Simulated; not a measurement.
**Geometry relaxation of Ga₁₆As₁₅S (part 1 of 2)**

- system: Ga₁₆As₁₅S (defect cell, 32 atoms in the cell)
- method: DFT PBE, scalar-relativistic, plane waves, PAW, no spin polarisation

The structure derives from a Materials Project entry. It belongs to a series of runs on one base structure; here: S_As, charge +0, atoms relaxed at the host's cell.

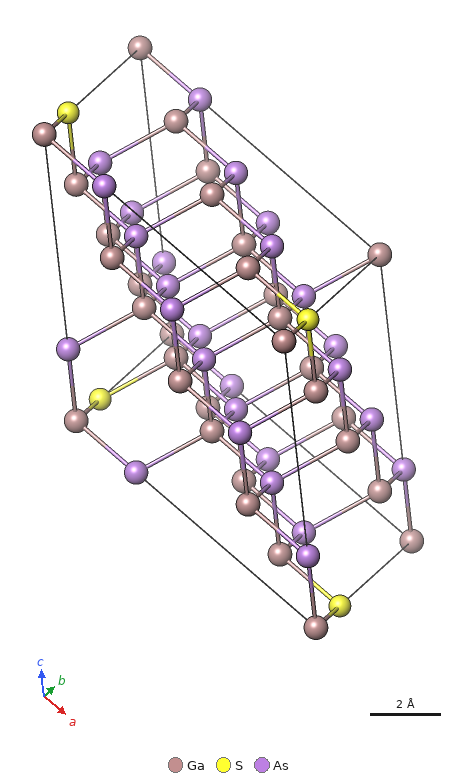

Figure 1. The structure as given in the input (ball-and-stick view of the cell of the calculation, seen slightly off an axis). Near neighbours in the crystal (not all of them lie inside the picture): Ga has 3 As at 2.49 Å and 1 S at 2.49 Å; Ga has 4 As at 2.49 Å; S has 4 Ga at 2.49 Å; As has 4 Ga at 2.49 Å.

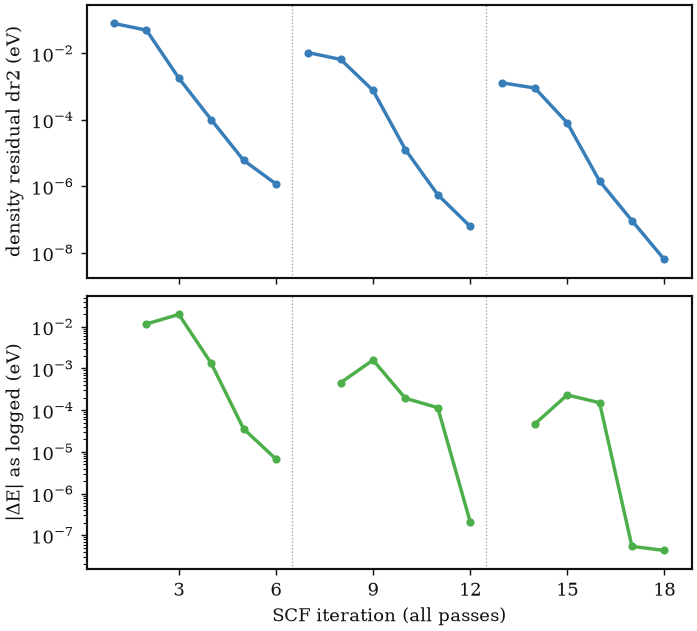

Figure 2. Convergence of the self-consistent field: density residual dr2 and size of the energy change against the SCF iteration. The dotted lines part the SCF passes of the relaxation: geometry steps, rejected trials and re-solves on a re-selected basis. The passes take 6, 6 and 6 iterations.

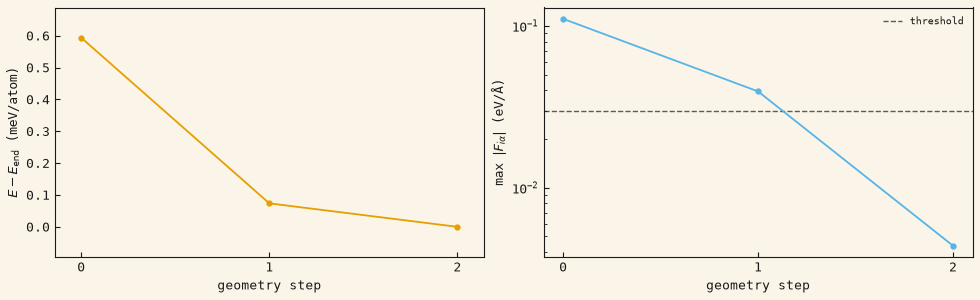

Figure 3. Progress of the relaxation, step by step (the first geometry is step 0 here and step 1 in the log).

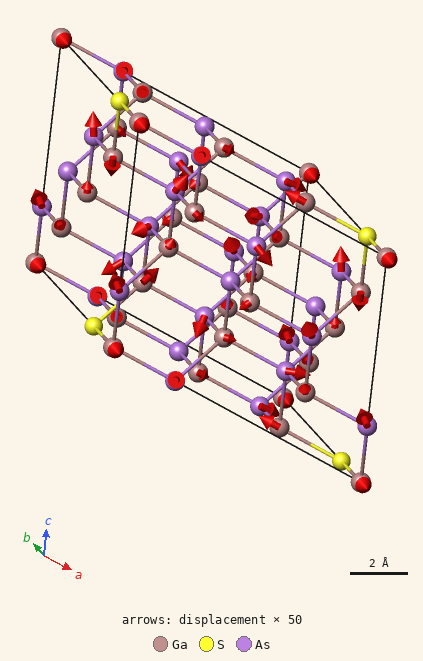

Figure 4. The starting structure with the displacements as red arrows, magnified 50 times (ball-and-stick view of the cell of the calculation, seen slightly off an axis). Over 2 geometry steps the energy falls by 0.6 meV per atom. The largest force component goes from 0.11 to 0.0044 eV/Å. The largest moves, 0.018 Å, are those of 12 atoms (As18, As19, As21, As23 and others). By element the largest moves are As 0.018 Å, Ga 0.017 Å. S stays in place. The lattice vectors keep their values. Among the contacts that change: Ga14–S17 2.488 → 2.505 Å, Ga10–As18 2.488 → 2.496 Å, Ga10–As21 2.488 → 2.483 Å. (Atoms are counted from 1 in the order of the input.)

The input and output of the run follow.

## The input
```yaml
crystal:
  lattice:
    - [-5.7459815546, -5.7459815546, 5.7459815546]
    - [5.7459815546, 5.7459815546, 5.7459815546]
    - [-5.7459815546, 5.7459815546, -5.7459815546]
  atoms:
    - { symbol: Ga, position: [0.25, 0.5, 0.25] }
    - { symbol: Ga, position: [0.5, 0.5, 0.0] }
    - { symbol: Ga, position: [0.25, 0.75, 0.0] }
    - { symbol: Ga, position: [0.75, 0.5, 0.75] }
    - { symbol: Ga, position: [0.5, 0.75, 0.75] }
    - { symbol: Ga, position: [0.25, 0.0, 0.75] }
    - { symbol: Ga, position: [0.0, 0.5, 0.5] }
    - { symbol: Ga, position: [0.75, 0.75, 0.5] }
    - { symbol: Ga, position: [0.5, 0.0, 0.5] }
    - { symbol: Ga, position: [0.25, 0.25, 0.5] }
    - { symbol: Ga, position: [0.0, 0.75, 0.25] }
    - { symbol: Ga, position: [0.75, 0.0, 0.25] }
    - { symbol: Ga, position: [0.5, 0.25, 0.25] }
    - { symbol: Ga, position: [0.0, 0.0, 0.0] }
    - { symbol: Ga, position: [0.75, 0.25, 0.0] }
    - { symbol: Ga, position: [0.0, 0.25, 0.75] }
    - { symbol: S, position: [0.0, 0.25, 0.0] }
    - { symbol: As, position: [0.25, 0.25, 0.75] }
    - { symbol: As, position: [0.0, 0.5, 0.75] }
    - { symbol: As, position: [0.5, 0.25, 0.5] }
    - { symbol: As, position: [0.25, 0.5, 0.5] }
    - { symbol: As, position: [0.0, 0.75, 0.5] }
    - { symbol: As, position: [0.75, 0.25, 0.25] }
    - { symbol: As, position: [0.5, 0.5, 0.25] }
    - { symbol: As, position: [0.25, 0.75, 0.25] }
    - { symbol: As, position: [0.0, 0.0, 0.25] }
    - { symbol: As, position: [0.75, 0.5, 0.0] }
    - { symbol: As, position: [0.5, 0.75, 0.0] }
    - { symbol: As, position: [0.25, 0.0, 0.0] }
    - { symbol: As, position: [0.75, 0.75, 0.75] }
    - { symbol: As, position: [0.5, 0.0, 0.75] }
    - { symbol: As, position: [0.75, 0.0, 0.5] }
basis:
  ecutwfc: 420
  xc_grid: 2
kpoints:
  mp_grid: { grid: [3, 3, 3], shift: [0.0, 0.0, 0.0] }
hamiltonian:
  xc: pbe
scf:
  occupations: { method: gaussian, width: 0.05 }
output:
  forces: true
  stress: false
  eigenvalues: true
relax:
  adjacent_minimum: "off"
  f_tol: 0.03
  max_steps: 40
```

Command:
```bash
dft run input.yaml --threads 8 --pin off --max-ram 16384MiB --backend cpu --events-out ev --progress --plain --runs-dir out
```

## What the program printed
```
Engine: dft, aarch64-unknown-linux-gnu
Pseudopotentials: kind: paw
Pseudopotential: Ga, paw, valence charge 13, recommended cutoff 420 eV (normal), Ga.paw
Pseudopotential: S, paw, valence charge 6, recommended cutoff 420 eV (normal), S.paw
Pseudopotential: As, paw, valence charge 15, recommended cutoff 420 eV (normal), As.paw
Functional definition: PBE
  parameter kappa = 0.804
  parameter beta = 0.06672455060314922
  exchange = pbe_x(kappa = kappa, mu = beta*pi^2/3)
  correlation = pbe_c(beta = beta)
Crystal: 32 atoms, lattice volume = 758.844 Å³
Basis set: ecut = 420 eV, 14771 PW (Γ), exchange–correlation on 144×144×144 points (8 copies of the dense FFT grid, shifted against one another)
Bands: 264, of which v1, the nominal top of the filled ones, is band 220 counted from 1 (219 counted from 0)
Symmetry: 24 space group operations
Space group: I-43m (ITA 217), of the structure as read, at distance tolerance 9.1e-5 Å
k-points: 4 of 27 (time reversal used)
Non-local potential: Ga, projectors of the file, l = 0: 2, l = 1: 2, l = 2: 3, l = 3: 1
Non-local potential: S, projectors of the file, l = 0: 2, l = 1: 2, l = 2: 2
Non-local potential: As, projectors of the file, l = 0: 2, l = 1: 2, l = 2: 3, l = 3: 1
PAW form: soft (Blöchl's): semilocal exchange-correlation on the pseudo side does not see the compensation charge
PAW one-centre angular grid: Ga, 590 points (default); XC on 64 Gauss nodes
PAW one-centre angular grid: S, 110 points (default); XC on 64 Gauss nodes
PAW one-centre angular grid: As, 590 points (default); XC on 64 Gauss nodes
Initial density: superposition of atomic densities (neutral atoms: chi_scale 0, normalization atom), corrected by the library's trained network
Initial wavefunctions: pseudopotential atomic-orbital guess
Functional: x = pbe(κ = 0.804, μ = 0.2195149727645171), c = pbe(β = 0.06672455060314922)
SCF iter   1: F=—  HF=-134283.395940 eV  |F-HF|=—  |Δ(HF+E_count)|=         —  Δρ=2.42e-3  dr2=7.94e-2  ethr=1.77e-3  ⟨swp⟩=6.0  Hψ=3692  notcnv=0  defer=9
preconditioner: auto → LDOS  [insulator: Δε(μ)=0.207 eV  Ē_g=14.239 eV  σ=0.050 eV  W_gap=0.75  n_scr=200 (ndim 8)  ℏωp=22.9 eV  f_vac=0.100  D(μ)=3.99/eV (n_scr^D=12)  ε∞_Penn≈3.6  β→1.0]
SCF iter   2: F=—  HF=-134283.384215 eV  |F-HF|=—  |Δ(HF+E_count)|=   1.17e-2  Δρ=2.00e-3  dr2=4.98e-2  ethr=1.81e-5  ⟨swp⟩=2.0  Hψ=1825  notcnv=0  defer=147
SCF iter   3: F=—  HF=-134283.364369 eV  |F-HF|=—  |Δ(HF+E_count)|=   1.98e-2  Δρ=4.37e-4  dr2=1.79e-3  ethr=1.13e-5  ⟨swp⟩=2.0  Hψ=1518  notcnv=0  defer=147
SCF iter   4: F=—  HF=-134283.363037 eV  |F-HF|=—  |Δ(HF+E_count)|=   1.33e-3  Δρ=1.19e-4  dr2=1.01e-4  ethr=4.08e-7  ⟨swp⟩=2.0  Hψ=1788  notcnv=0  defer=147
iter 5 did not close the SCF: its close was put off for the readings that it lacked (scf_convergence_deferred on its scf_iter line)
SCF iter   5: F=-134283.363075 eV  HF=-134283.363073 eV  |F-HF|=2.61e-6  |Δ(HF+E_count)|=   3.58e-5  Δρ=2.76e-5  dr2=6.05e-6  ethr=2.30e-8  ⟨swp⟩=2.0  Hψ=1488  notcnv=0  defer=147
SCF iter   6: F=-134283.363079 eV  HF=-134283.363079 eV  |F-HF|=9.06e-7  |Δ(HF+E_count)|=   6.75e-6  Δρ=1.04e-5  dr2=1.18e-6  ethr=1.38e-9  ⟨swp⟩=7.8  Hψ=4793  notcnv=0
SCF 1 converged in 6 iterations: F = -134283.363079 eV  dr2 = 1.18e-6
  greatest PAW one-centre occupation: 0.999 electrons in one spin orbital (limit 2), on the As atom at site 21 (counted from 0), in its partial waves of l = 2
relax step   1: F+E_penalty+E_count = -134283.36307852 eV  Δ(F+E_penalty+E_count) = +0.000e0 eV  max|allowed force component| = 1.108e-1 eV/Å  Δτ_max = 0.0000 Å  (6 SCF iters, dr2 threshold 2.25e-5 eV, accepted)
Initial density: handed on by an earlier stage of this run
Initial wavefunctions: those handed on with the density
iter 1 solved again at ethr=2.40e-6 eV; its pass at ethr=3.10e-3 eV (dr2=1.05e-2 eV) is discarded
SCF iter   1: F=—  HF=-134283.382077 eV  |F-HF|=—  |Δ(HF+E_count)|=         —  Δρ=1.67e-3  dr2=1.05e-2  ethr=2.40e-6  ⟨swp⟩=2.0  Hψ=2670  notcnv=0  defer=152
preconditioner: auto → LDOS  [insulator: Δε(μ)=0.208 eV  Ē_g=14.228 eV  σ=0.050 eV  W_gap=0.75  n_scr=200 (ndim 8)  ℏωp=22.9 eV  f_vac=0.089  D(μ)=3.99/eV (n_scr^D=12)  ε∞_Penn≈3.6  β→1.0]
SCF iter   2: F=—  HF=-134283.381618 eV  |F-HF|=—  |Δ(HF+E_count)|=   4.58e-4  Δρ=5.49e-4  dr2=6.57e-3  ethr=2.40e-6  ⟨swp⟩=2.0  Hψ=1783  notcnv=0  defer=152
SCF iter   3: F=—  HF=-134283.380025 eV  |F-HF|=—  |Δ(HF+E_count)|=   1.59e-3  Δρ=1.64e-4  dr2=7.65e-4  ethr=1.50e-6  ⟨swp⟩=2.8  Hψ=1728  notcnv=0  defer=152
SCF iter   4: F=—  HF=-134283.379831 eV  |F-HF|=—  |Δ(HF+E_count)|=   1.93e-4  Δρ=2.72e-5  dr2=1.27e-5  ethr=1.74e-7  ⟨swp⟩=2.0  Hψ=1147  notcnv=0  defer=152
SCF iter   5: F=—  HF=-134283.379716 eV  |F-HF|=—  |Δ(HF+E_count)|=   1.15e-4  Δρ=9.09e-6  dr2=5.56e-7  ethr=2.90e-9  ⟨swp⟩=2.0  Hψ=1483  notcnv=0  defer=152
SCF iter   6: F=-134283.379716 eV  HF=-134283.379716 eV  |F-HF|=9.73e-8  |Δ(HF+E_count)|=   2.13e-7  Δρ=2.67e-6  dr2=6.23e-8  ethr=2.28e-11  ⟨swp⟩=10.8  Hψ=5382  notcnv=0
SCF 2 converged in 6 iterations: F = -134283.379716 eV  dr2 = 6.23e-8
  greatest PAW one-centre occupation: 0.999 electrons in one spin orbital (limit 2), on the As atom at site 19 (counted from 0), in its partial waves of l = 2
relax step   2: F+E_penalty+E_count = -134283.37971616 eV  Δ(F+E_penalty+E_count) = -1.664e-2 eV  max|allowed force component| = 3.943e-2 eV/Å  Δτ_max = 0.0267 Å  (6 SCF iters, accepted)
SCF iter   1: F=—  HF=-134283.382411 eV  |F-HF|=—  |Δ(HF+E_count)|=         —  Δρ=5.84e-4  dr2=1.29e-3  ethr=2.55e-6  ⟨swp⟩=3.0  Hψ=1722  notcnv=0  defer=152
preconditioner: auto → LDOS  [insulator: Δε(μ)=0.209 eV  Ē_g=14.223 eV  σ=0.050 eV  W_gap=0.75  n_scr=200 (ndim 8)  ℏωp=22.9 eV  f_vac=0.089  D(μ)=3.99/eV (n_scr^D=12)  ε∞_Penn≈3.6  β→1.0]
SCF iter   2: F=—  HF=-134283.382458 eV  |F-HF|=—  |Δ(HF+E_count)|=   4.68e-5  Δρ=2.05e-4  dr2=9.06e-4  ethr=2.93e-7  ⟨swp⟩=2.0  Hψ=2095  notcnv=0  defer=152
SCF iter   3: F=—  HF=-134283.382226 eV  |F-HF|=—  |Δ(HF+E_count)|=   2.32e-4  Δρ=5.31e-5  dr2=8.10e-5  ethr=2.06e-7  ⟨swp⟩=2.8  Hψ=1667  notcnv=0  defer=152
SCF iter   4: F=—  HF=-134283.382074 eV  |F-HF|=—  |Δ(HF+E_count)|=   1.51e-4  Δρ=9.85e-6  dr2=1.43e-6  ethr=1.85e-8  ⟨swp⟩=2.0  Hψ=1144  notcnv=0  defer=152
SCF iter   5: F=—  HF=-134283.382074 eV  |F-HF|=—  |Δ(HF+E_count)|=   5.43e-8  Δρ=3.75e-6  dr2=9.25e-8  ethr=2.28e-11  ⟨swp⟩=8.0  Hψ=5336  notcnv=0
SCF iter   6: F=-134283.382074 eV  HF=-134283.382074 eV  |F-HF|=7.97e-9  |Δ(HF+E_count)|=   4.34e-8  Δρ=1.05e-6  dr2=6.26e-9  ethr=2.11e-11  ⟨swp⟩=4.0  Hψ=3360  notcnv=0
SCF 3 converged in 6 iterations: F = -134283.382074 eV  dr2 = 6.26e-9
relax step   3: F+E_penalty+E_count = -134283.38207424 eV  Δ(F+E_penalty+E_count) = -2.358e-3 eV  max|allowed force component| = 4.383e-3 eV/Å  Δτ_max = 0.0083 Å  (6 SCF iters, accepted)
SCF converged after 6 iterations
Free energy (F): -134283.382074 eV
Harris-Foulkes:  -134283.382074 eV  (|F-HF|=7.97e-9)
Internal energy: -134283.377081 eV  (E = F + TS)
E sigma→0 (E₀):  -134283.379578 eV
Entropy (-TS):   -0.004993 eV (-0.156 meV/atom)
Fermi energy:    8.637594 eV
--- Per-component energies (eV) ---
  E_band       = -5017.492450
  E_kinetic    = 3493.047665
  E_local      = -62691.219052  (includes V_loc(G=0)·N_el)
  E_nonlocal   = -3236.207319
  E_hartree    = 31358.384637
  E_xc         = -2384.031316
  E_vxc        = -2194.740982  (∫ρ·V_xc dr)
  E_paw        = -59950.037194  (= ΣΔE_a)
  E_vpaw       = -3105.144807  (= ΣTr[D̂ρ^β])
  E_aug_tail   = -0.001725  (compensation charges beyond the density's cutoff)
  E_ewald      = -40873.312777
  E_smearing   = -0.004993  (= −TS)
  E_closure    = -0.000000  (closes the sum)
  Σ components = -134283.382074   (vs F -134283.382074, Δ=0.00e0)
--- Forces (eV/Å), atoms counted from 1 ---
  atom   1  Ga    -0.00293289     0.00293289     0.00293289
  atom   2  Ga     0.00438286     0.00438286    -0.00154855
  atom   3  Ga    -0.00438286    -0.00438286    -0.00154855
  atom   4  Ga    -0.00154855    -0.00438286    -0.00438286
  atom   5  Ga    -0.00438286     0.00438286     0.00154855
  atom   6  Ga     0.00438286     0.00154855    -0.00438286
  atom   7  Ga     0.00438286    -0.00154855     0.00438286
  atom   8  Ga    -0.00438286     0.00154855     0.00438286
  atom   9  Ga    -0.00154855     0.00438286     0.00438286
  atom  10  Ga     0.00154855    -0.00438286     0.00438286
  atom  11  Ga    -0.00438286    -0.00154855    -0.00438286
  atom  12  Ga     0.00438286    -0.00438286     0.00154855
  atom  13  Ga     0.00154855     0.00438286    -0.00438286
  atom  14  Ga    -0.00293289    -0.00293289    -0.00293289
  atom  15  Ga     0.00293289     0.00293289    -0.00293289
  atom  16  Ga     0.00293289    -0.00293289     0.00293289
  atom  17  S      0.00000000    -0.00000000     0.00000000
  atom  18  As     0.00077473     0.00306262    -0.00306262
  atom  19  As    -0.00306262    -0.00077473    -0.00306262
  atom  20  As     0.00000000    -0.00000000     0.00000000
  atom  21  As     0.00306262    -0.00306262     0.00077473
  atom  22  As     0.00000000     0.00000000     0.00000000
  atom  23  As     0.00077473    -0.00306262     0.00306262
  atom  24  As     0.00306262     0.00077473    -0.00306262
  atom  25  As    -0.00077473    -0.00306262    -0.00306262
  atom  26  As     0.00306262    -0.00077473     0.00306262
  atom  27  As    -0.00306262    -0.00306262    -0.00077473
  atom  28  As     0.00000000    -0.00000000    -0.00000000
  atom  29  As     0.00306262     0.00306262    -0.00077473
  atom  30  As    -0.00077473     0.00306262     0.00306262
  atom  31  As    -0.00306262     0.00077473     0.00306262
  atom  32  As    -0.00306262     0.00306262     0.00077473
  max |Σ_I F_I| component: 1.73e-16 eV/Å
--- Band table (eV) ---
  k-point 0: bands = ["-27.6733", "-27.6733", "-27.6733", "-27.6732", "-27.6729", "-27.6729", "-27.6729", "-27.6728", "-27.6728", "-27.6726", ... 54 levels left out ..., "-27.6006", "-27.6006", "-27.6006", "-27.6006", "-27.6006", "-27.5965", "-27.5965", "-27.5965", "-27.5918", "-27.5918", "-27.5918", "-7.6258", "-7.4523", "-7.4523", "-7.4522", "-7.4522", "-7.4522", "-7.4420", "-7.4420", "-7.4420", "-7.4413", "-7.4413", "-7.4413", "-7.3747", "-7.3747", "-7.3747", "-7.3715", "-7.3715", "-7.3696",
      "-7.3696", "-7.3696", "-7.3064", "-7.2830", "-7.2830", "-7.2761", "-7.2761", "-7.2761", "-7.2723", "-7.2723", "-7.2512", "-7.2512", "-7.2512", "-7.2460", "-7.2460", "-7.2460", "-7.2118", "-7.2118", "-7.2118", "-7.2012", "-7.1998", "-7.1992", "-7.1992", "-7.1992", "-7.1985", "-7.1985", "-7.1985", "-7.1982", "-7.1982", "-7.1982", "-7.1980", "-7.1980", "-7.1858", "-7.1858", "-7.1858", "-7.1837", "-7.1837", "-7.1837", "-7.1682", "-7.1682",
      "-7.1682", "-7.1546", "-7.1546", "-7.1543", "-7.1543", "-7.1543", "-7.1538", "-7.1535", "-7.1535", "-7.1535", "-7.1531", "-7.1531", "-7.1531", "-7.1528", "-7.1528", "-7.1528", "-7.1527", "-7.1526", "-7.1526", "-7.1444", "-7.1444", "-7.1444", "-5.8025", "-4.7568", "-3.4716", "-3.4716", "-3.4716", "-3.4586", "-3.4586", "-3.4586", "-3.4446", "-3.4446", "-3.4446", "-3.4015", "-3.4015", "-2.7898", "-2.6790", "-2.6790", "0.7952", "0.7952",
      "0.7952", "1.5794", "1.7404", "1.7404", "1.7404", "1.9379", "1.9379", "1.9379", "1.9493", "1.9493", "1.9617", "1.9617", "1.9617", "3.8147", "3.8147", "3.8147", "4.2387", "4.2718", "4.2718", "4.2810", "4.2810", "4.2810", "4.2881", "4.2881", "4.2881", "4.7772", "4.7772", "4.7772", "4.9150", "4.9150", "4.9150", "5.8729", "5.8729", "5.8729", "6.2565", "6.2565", "6.2565", "6.2811", "6.2811", "6.2948",
      "6.3225", "6.3225", "6.3225", "7.3134", "7.3134", "7.3134", "7.4139", "8.8429", "8.9984", "8.9984", "9.0455", "9.0455", "9.0455", "9.7019", "9.8089", "9.8089", "9.8089", "10.0183", "10.0183", "10.0183", "10.0542", "10.0542", "10.0847", "10.0847", "10.0847", "11.1235", "11.1235", "11.1235", "12.1931", "12.1931", "12.1931", "12.8182", "12.8460", "12.8460", "12.8460", "12.8597", "12.8597", "12.8780", "12.8945", "12.8945",
      "12.8945", "12.9667", "12.9667", "12.9667", "12.9916", "12.9916", "12.9964", "12.9964", "12.9964", "13.0312", "13.0312"]
```

Cost: the PBE relaxation behind this (32 atoms in its input) needed 47 s of wall time on 8 threads of Arm Neoverse V2, with a peak memory of 3.6 GiB. The machine was shared with other jobs. The program was a development build.
